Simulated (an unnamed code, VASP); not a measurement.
## BiTeI in two plane-wave programs

Aim: how closely do two programs agree when they are given the same cell, functional and k mesh?

Program: the unnamed code. Level of theory: plane waves, with VASP 6.6.1 beside it; single point at PBEsol. Results are calculated unless marked as measured.

**1. Set-up**

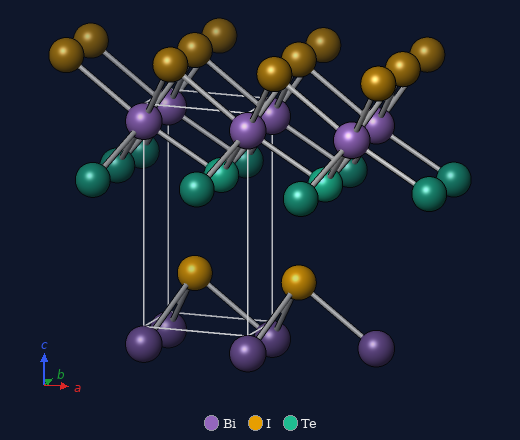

The starting structure, seen slightly off an axis (bismuth purple, iodine orange, tellurium teal). 2×1×1 cells are drawn. Some periodic images of atoms are drawn too.

Structure file:

```
Bi I Te
1.0
     4.39569    0.00000    0.00000
    -2.19784    3.80678    0.00000
     0.00000    0.00000    7.22272
Bi I Te
1 1 1
Direct
  0.00000 0.00000 0.92134
  0.33333 0.66667 0.21109
  0.66667 0.33333 0.68688
```

**2. VASP: single point, PBEsol**

With cell and atoms fixed, the geometry can't cause a difference; cores, projectors, grids and the points listed under the comparison can.

Lines of VASP's logs that name or quote its potential files are left out.

INCAR reads:

```
SYSTEM = BiTeI
PREC = Accurate
ENCUT = 400
EDIFF = 1E-05
NELM = 100
ISMEAR = 0
SIGMA = 0.05
LREAL = .FALSE.
ALGO = Normal
GGA = PS
NBANDS = 20
LORBIT = 11
LWAVE = .FALSE.
LCHARG = .FALSE.
KPAR = 2
```

POSCAR reads:

```
BiTeI
1.0
    4.3956872641      0.0000000000      0.0000000000
   -2.1978436321      3.8067768378      0.0000000000
    0.0000000000      0.0000000000      7.2227183500
Bi I Te
1 1 1
Direct
    0.0000000000      0.0000000000      0.9213350900
    0.3333333333      0.6666666667      0.2110858600
    0.6666666667      0.3333333333      0.6868790400
```

KPOINTS reads:

```
Automatic mesh
0
Gamma
6 6 4
0 0 0
```

PAW data sets: Bi_d, I and Te (PBE family, release 64).

Started as:

```sh
> mpirun -np 2 vasp_std
```

Numbers of over 12 decimals in the logs are rounded to 6 here.

The log of the run:

```text
[banner, memory and clock lines left out]
running    2 mpi-ranks, on    1 nodes
 distrk:  each k-point on    1 cores,    2 groups
 distr:  one band on    1 cores,    1 groups

 POSCAR found type information on POSCAR BiI Te
 POSCAR found :  3 types and       3 ions
|                                                                             |
|               ----> ADVICE to this user running VASP <----                  |
|                                                                             |
|     You enforced a specific xc type in the INCAR file but a different       |
|     [... a line on the potential file left out ...]
|     I HOPE YOU KNOW WHAT YOU ARE DOING!                                     |
|                                                                             |

 LDA part: xc-table for (Slater+PW92), standard interpolation
 POSCAR, INCAR and KPOINTS ok, starting setup
 FFT: planning ... GRIDC
 FFT: planning ... GRID_SOFT
 FFT: planning ... GRID
 WAVECAR not read
 entering main loop
       N       E                     dE             d eps       ncg     rms          rms(c)
DAV:   1     0.192977922834E+03    0.19298E+03   -0.10226E+04   968   0.110E+03
DAV:   2     0.644665144993E+01   -0.18653E+03   -0.18123E+03  1068   0.277E+02
DAV:   3    -0.102984072754E+02   -0.16745E+02   -0.16599E+02  1212   0.941E+01
DAV:   4    -0.107895923520E+02   -0.49119E+00   -0.49084E+00  1264   0.183E+01
DAV:   5    -0.107987761760E+02   -0.91838E-02   -0.91836E-02  1316   0.221E+00    0.476E+00
DAV:   6    -0.105872156050E+02    0.21156E+00   -0.73168E-01  1252   0.481E+00    0.343E+00
DAV:   7    -0.105818206376E+02    0.53950E-02   -0.13375E-01  1144   0.168E+00    0.127E+00
DAV:   8    -0.105820656057E+02   -0.24497E-03   -0.12360E-02  1084   0.749E-01    0.408E-01
DAV:   9    -0.105820868767E+02   -0.21271E-04   -0.12333E-03  1128   0.244E-01    0.136E-01
DAV:  10    -0.105821215239E+02   -0.34647E-04   -0.15689E-04  1124   0.737E-02    0.298E-02
DAV:  11    -0.105821317205E+02   -0.10197E-04   -0.20322E-05   904   0.277E-02    0.139E-02
DAV:  12    -0.105821325784E+02   -0.85792E-06   -0.29426E-06   644   0.136E-02
   1 F= -.10582133E+02 E0= -.10582133E+02  d E =-.704861E-11
```

From OUTCAR (step 2):

```text
ion  position               nearest neighbor table
   1  0.000  0.000  0.921-   3 3.05   3 3.05   3 3.05   2 3.29   2 3.29   2 3.29
   2  0.333  0.667  0.211-   1 3.29   1 3.29   1 3.29
   3  0.667  0.333  0.687-   1 3.05   1 3.05   1 3.05

  LATTYP: Found a hexagonal cell.
 ALAT       =     4.3956872641
 C/A-ratio  =     1.6431374472

 Subroutine GETGRP returns: Found  6 space group operations
 (whereof  6 operations were pure point group operations)

The static configuration has the point symmetry C_3v.

 Found     24 irreducible k-points:

   k-points           NKPTS =     24   k-points in BZ     NKDIM =     24   number of bands    NBANDS=     20

   dimension x,y,z NGX =    30 NGY =   30 NGZ =   48
   dimension x,y,z NGXF=    60 NGYF=   60 NGZF=   96

   ENCUT  =  400.0 eV  29.40 Ry    5.42 a.u.   7.17  7.17 11.78*2*pi/ulx,y,z

   NELECT =      28.0000    total number of electrons

 k-points in reciprocal lattice and weights: Automatic mesh
   0.00000000  0.00000000  0.00000000       0.007
   0.16666667  0.00000000  0.00000000       0.042
   0.33333333  0.00000000  0.00000000       0.042
   0.50000000  0.00000000  0.00000000       0.021
   0.16666667  0.16666667  0.00000000       0.042
   0.33333333  0.16666667  0.00000000       0.083
   0.33333333  0.33333333  0.00000000       0.014
   0.00000000  0.00000000  0.25000000       0.014
   0.16666667  0.00000000  0.25000000       0.042
[...]
0.33333333  0.16666667  0.50000000       0.083
   0.33333333  0.33333333  0.50000000       0.014

 average (electrostatic) potential at core
       1-107.0177       2 -91.5471       3 -89.9377

 E-fermi :   3.6427

 k-point     1 :       0.0000    0.0000    0.0000
  band No.  band energies     occupation
    ...
     10       2.2920      2.00000
     11       2.2920      2.00000
     12       2.7931      2.00000
     13       2.8027      2.00000
     14       2.8027      2.00000
     15       5.0043      0.00000
     16       5.6107      0.00000
     17       5.6107      0.00000
     18       9.2533      0.00000
     19       9.7935      0.00000
    ...

 k-point     2 :       0.1667    0.0000    0.0000
  band No.  band energies     occupation
    ...
     10       1.5881      2.00000
     11       1.8056      2.00000
     12       2.7232      2.00000
     13       2.8866      2.00000
     14       3.2917      2.00000
     15       5.1674      0.00000
     16       5.8878      0.00000
     17       5.8916      0.00000
     18       9.1210      0.00000
     19       9.9424      0.00000
    ...

 k-point     3 :       0.3333    0.0000    0.0000
  band No.  band energies     occupation
    ...
     10       0.7346      2.00000
     11       1.2216      2.00000
     12       2.1656      2.00000
     13       2.7818      2.00000
     14       3.0041      2.00000
     15       5.2897      0.00000
     16       6.1958      0.00000
     17       6.8217      0.00000
     18       8.2635      0.00000
     19      10.6079      0.00000
    ...

  Total       -0.9092194     -0.9092194     -0.8966379      0.0000000     -0.0000000      0.0000000
  in kB      -12.0529789    -12.0529789    -11.8861938      0.0000000     -0.0000000      0.0000000
  external PRESSURE =     -11.9973839 kB  Pullay stress =       0.0000000 kB

  energy-cutoff  :      400.00
  volume of cell :      120.86
      direct lattice vectors                 reciprocal lattice vectors
     4.395687264  0.000000000  0.000000000     0.227495711  0.131344710  0.000000000
    -2.197843632  3.806776838  0.000000000     0.000000000  0.262689420  0.000000000
     0.000000000  0.000000000  7.222718350     0.000000000  0.000000000  0.138452028

 POSITION                                       TOTAL-FORCE (eV/Angst)
 -----------------------------------------------------------------------------------
      0.00000      0.00000      6.65454         0.000000     -0.000000      0.059468
     -0.00000      2.53785      1.52461        -0.000000      0.000000     -0.125250
      2.19784      1.26893      4.96113         0.000000      0.000000      0.065782
 -----------------------------------------------------------------------------------
    total drift:                               -0.000000     -0.000000     -0.001953

  FREE ENERGIE OF THE ION-ELECTRON SYSTEM (eV)
  ---------------------------------------------------
  free  energy   TOTEN  =       -10.5821325784 eV

  energy  without entropy=      -10.5821325784  energy(sigma->0) =      -10.58213258

 total charge
# of ion       s       p       d       tot
------------------------------------------
    1        1.607   1.080   9.947  12.634
    2        1.517   2.729   0.012   4.259
    3        1.398   1.923   0.019   3.340
--------------------------------------------------
tot          4.523   5.732   9.979  20.233

[... 3 further parts left out ...]
```

The run ends at a pressure of -1.20 GPa, with forces up to 0.13 eV/Å.

**3. The unnamed code: single point, PBEsol**

The unnamed code runs on its default PAW (the set named soft_2) files.

The same cell, functional, mesh and smearing now go to the unnamed code, which takes its cutoff from its data sets.

input.yaml reads:

```yaml
crystal:
  lattice:
    - [4.3956872641, 0.0, 0.0]
    - [-2.1978436321, 3.8067768378, 0.0]
    - [0.0, 0.0, 7.22271835]
  atoms:
    - { symbol: Bi, position: [0.0, 0.0, 0.92133509] }
    - { symbol: I, position: [0.3333333333, 0.6666666667, 0.21108586] }
    - { symbol: Te, position: [0.6666666667, 0.3333333333, 0.68687904] }
hamiltonian:
  xc: pbesol
  pseudopotentials: { kind: paw }
kpoints:
  mp_grid: { grid: [6, 6, 4] }
scf:
  occupations: { method: gaussian, width: 0.05 }
  n_extra_bands: 4
output:
  forces: true
  stress: true
  eigenvalues: true
```

Started as:

```sh
> dft run input.yaml --threads 2 --pin off --max-ram 4608MiB --backend cpu --events-out ev --progress --plain --runs-dir out
```

The log of the run:

```text
scf.n_extra_bands = 4 over 24 filled bands (N_el = 48.0): the run solves 28 bands
Engine: dft, aarch64-unknown-linux-gnu
Pseudopotentials: kind: paw
Pseudopotential: Bi, paw, valence charge 15, recommended cutoff 420 eV (normal), Bi.paw
Pseudopotential: I, paw, valence charge 17, recommended cutoff 420 eV (normal), I.paw
Pseudopotential: Te, paw, valence charge 16, recommended cutoff 420 eV (normal), Te.paw
Functional definition: PBEsol
  exchange = pbesol_x
  correlation = pbesol_c
Crystal: 3 atoms, lattice volume = 120.861 Å³
Basis set: ecut = 420 eV, 2347 PW (Γ), exchange–correlation on 60×60×100 points (8 copies of the dense FFT grid, shifted against one another)
Bands: 28, of which v1, the nominal top of the filled ones, is band 24 counted from 1 (23 counted from 0)
Symmetry: 6 space group operations
Space group: P3m1 (ITA 156), of the structure as read, at distance tolerance 4.9e-5 Å
k-points: 24 of 144 (time reversal used)
Non-local potential: Bi, projectors of the file, l = 0: 2, l = 1: 2, l = 2: 2, l = 3: 2
Non-local potential: I, projectors of the file, l = 0: 2, l = 1: 2, l = 2: 2, l = 3: 2
Non-local potential: Te, projectors of the file, l = 0: 2, l = 1: 2, l = 2: 2, l = 3: 2
PAW form: soft (Blöchl's): semilocal exchange-correlation on the pseudo side does not see the compensation charge
PAW frozen core: Bi, regenerated for the run's functional, and the local potential with it (the file was generated under x = pbe(κ = 0.804, μ = 0.219515), c = pbe(β = 0.066725))
PAW frozen core: I, regenerated for the run's functional, and the local potential with it (the file was generated under x = pbe(κ = 0.804, μ = 0.219515), c = pbe(β = 0.066725))
PAW frozen core: Te, regenerated for the run's functional, and the local potential with it (the file was generated under x = pbe(κ = 0.804, μ = 0.219515), c = pbe(β = 0.066725))
PAW one-centre angular grid: Bi, 590 points (default); XC on 64 Gauss nodes
PAW one-centre angular grid: I, 590 points (default); XC on 64 Gauss nodes
PAW one-centre angular grid: Te, 590 points (default); XC on 64 Gauss nodes
Initial density: superposition of atomic densities (neutral atoms: chi_scale 0, normalization atom), corrected by the library's trained network
Initial wavefunctions: pseudopotential atomic-orbital guess
Functional: x = pbesol(κ = 0.804, μ = 0.123457), c = pbesol(β = 0.046)
SCF iter   1: F=—  HF=-26576.814692 eV  |F-HF|=—  |Δ(HF+E_count)|=         —  Δρ=1.99e-3  dr2=1.04e-2  ethr=1.77e-3  ⟨swp⟩=7.5  Hψ=3222  notcnv=0
preconditioner: auto → Resta (q_TF=auto, 2.339 Å⁻¹)  ε∞=4.1  [insulator: Δε(μ)=1.236 eV  Ē_g=8.167 eV  σ=0.050 eV  W_gap=1.00  n_scr=22 (ndim 8)  ℏωp=14.3 eV  f_vac=0.096  D(μ)=0.00/eV (n_scr^D=0)  ε∞_Penn≈4.1]
SCF iter   2: F=—  HF=-26576.810346 eV  |F-HF|=—  |Δ(HF+E_count)|=   4.35e-3  Δρ=1.05e-3  dr2=1.32e-3  ethr=2.16e-5  ⟨swp⟩=2.0  Hψ=1375  notcnv=0
SCF iter   3: F=—  HF=-26576.810481 eV  |F-HF|=—  |Δ(HF+E_count)|=   1.35e-4  Δρ=3.58e-4  dr2=1.59e-4  ethr=2.76e-6  ⟨swp⟩=2.9  Hψ=1232  notcnv=0
SCF iter   4: F=—  HF=-26576.810573 eV  |F-HF|=—  |Δ(HF+E_count)|=   9.25e-5  Δρ=1.36e-4  dr2=3.00e-5  ethr=3.30e-7  ⟨swp⟩=2.0  Hψ=798  notcnv=0
SCF iter   5: F=—  HF=-26576.810607 eV  |F-HF|=—  |Δ(HF+E_count)|=   3.38e-5  Δρ=2.90e-5  dr2=1.99e-6  ethr=6.24e-8  ⟨swp⟩=2.0  Hψ=857  notcnv=0
SCF iter   6: F=—  HF=-26576.810609 eV  |F-HF|=—  |Δ(HF+E_count)|=   1.64e-6  Δρ=1.18e-5  dr2=2.68e-7  ethr=4.14e-9  ⟨swp⟩=2.0  Hψ=1112  notcnv=0
SCF iter   7: F=-26576.810609 eV  HF=-26576.810609 eV  |F-HF|=5.74e-8  |Δ(HF+E_count)|=   4.77e-7  Δρ=3.21e-6  dr2=2.72e-8  ethr=2.08e-10  ⟨swp⟩=7.8  Hψ=3285  notcnv=0
SCF 1 converged in 7 iterations: F = -26576.810609 eV  dr2 = 2.72e-8
  greatest PAW one-centre occupation: 0.999 electrons in one spin orbital (limit 2), on the I atom at site 1 (counted from 0), in its partial waves of l = 2
SCF converged after 7 iterations
Free energy (F): -26576.810609 eV
Harris-Foulkes:  -26576.810609 eV  (|F-HF|=5.74e-8)
Internal energy: -26576.810609 eV  (E = F + TS)
E sigma→0 (E₀):  -26576.810609 eV
Fermi energy:    6.650215 eV
--- Per-component energies (eV) ---
  E_band       = -821.319887
  E_kinetic    = 669.932413
  E_local      = -5343.688985  (includes V_loc(G=0)·N_el)
  E_nonlocal   = 166.313386
  E_hartree    = 2572.602556
  E_xc         = -400.248281
  E_vxc        = -375.750696  (∫ρ·V_xc dr)
  E_paw        = -19829.781298  (= ΣΔE_a)
  E_vpaw       = -1083.336428  (= ΣTr[D̂ρ^β])
  E_aug_tail   = -0.000620  (compensation charges beyond the density's cutoff)
  E_ewald      = -4412.816489
  E_core_change = 0.876709  (= ΣΔE_core)
  E_smearing   = -0.000000  (= −TS)
  E_closure    = -0.000000  (closes the sum)
  Σ components = -26576.810609   (vs F -26576.810609, Δ=0.00e0)
--- Forces (eV/Å), atoms counted from 1 ---
  atom   1  Bi     0.00000000    -0.00000000     0.04580519
  atom   2  I     -0.00000000    -0.00000000    -0.12903391
  atom   3  Te     0.00000000     0.00000000     0.08317451
  max |Σ_I F_I| component: 5.42e-5 eV/Å
--- Stress (GPa, compression-positive) ---
       -1.208856       0.000000       0.000000
        0.000000      -1.208856      -0.000000
        0.000000      -0.000000      -1.202313
  P = ⅓ Tr σ = -1.2067 GPa (-12.067 kbar)
--- Band table (eV; the first three rows and the last of 24) ---
  k-point 0: bands = [... 20 lower, 4.8880, 5.3792, 5.3977, 5.3977, 7.6119, 8.2076, 8.2076, 11.8525]
  k-point 1: bands = [... 20 lower, 4.8551, 5.4625, 5.4625, 5.7054, 7.4541, 8.1249, 8.1249, 12.0409]
  k-point 2: bands = [... 20 lower, 4.8275, 5.5237, 5.5237, 5.9771, 7.2787, 8.0426, 8.0426, 11.8434]
  k-point 23: bands = [... 20 lower, 2.7673, 5.0639, 5.2653, 5.6163, 8.2656, 8.7439, 9.1952, 12.7457]
```

The job ended after 4.6 s (2 threads of Arm Neoverse V2, shared host; peak memory 0.38 GiB; 8.5 s of CPU time).

Reading the cycles: dr2 is the Hartree energy of the density residual (eV), the measure of convergence; HF is the Harris–Foulkes estimate of the energy, which meets the free energy F at convergence.

The run ends at a pressure of -1.21 GPa, with forces up to 0.13 eV/Å.

**4. Differences**

Known differences besides the PAW data sets themselves: the data sets hold 48 valence electrons in the unnamed code (default PAW (the set named soft_2) files) and 28 in VASP; the cutoff is 420 eV in the unnamed code and 400 eV in VASP; the unnamed code makes its cores anew for this functional, VASP keeps those of its PBE data sets; VASP leaves aspherical gradient terms in its spheres out (LASPH is not set), the unnamed code keeps them. Total energies have different zeros and are not compared.

Both answers:

| quantity | unnamed code | VASP | difference |
| --- | --- | --- | --- |
| pressure (GPa) | -1.21 | -1.20 | -0.01 |
| gap on the k mesh (eV) | 1.261 | 1.254 | +0.006 |

Forces (eV/Å; atoms numbered as in POSCAR):

| atom | unnamed code x, y, z | VASP x, y, z |
| --- | --- | --- |
| Bi1 | 0.000, 0.000, 0.046 | 0.000, 0.000, 0.059 |
| I2 | 0.000, 0.000, -0.129 | 0.000, 0.000, -0.125 |
| Te3 | 0.000, 0.000, 0.083 | 0.000, 0.000, 0.066 |

The forces differ by 7.5 meV/Å r.m.s., which is 14.6 % of the r.m.s. force of 0.05 eV/Å (both taken over all components). The unnamed code's pressure holds a Pulay correction of 0.02 GPa; VASP's holds none.

**5. Summary of results**

- r.m.s. force difference (single point, PBEsol): 7.5 meV/Å

In words: The r.m.s. force difference is 7.5 meV/Å (single point, PBEsol), within the 12 meV/Å picked in this series as the mark of a large difference. How closely two codes agree says nothing of how well the functional describes the real material.

[Lines on the potential files, build, host, timing and source positions are cut from VASP's logs without a mark.]

[Logs are printed without paths, hosts, clocks, repeated set-up lines and the standing remarks that a program may print on its own settings, such as how far it seeks lower states.]

[Hosts, paths, dates, database ids (printed as entryN), source tags and the programs' standing remarks are cut or masked in the printed files.]
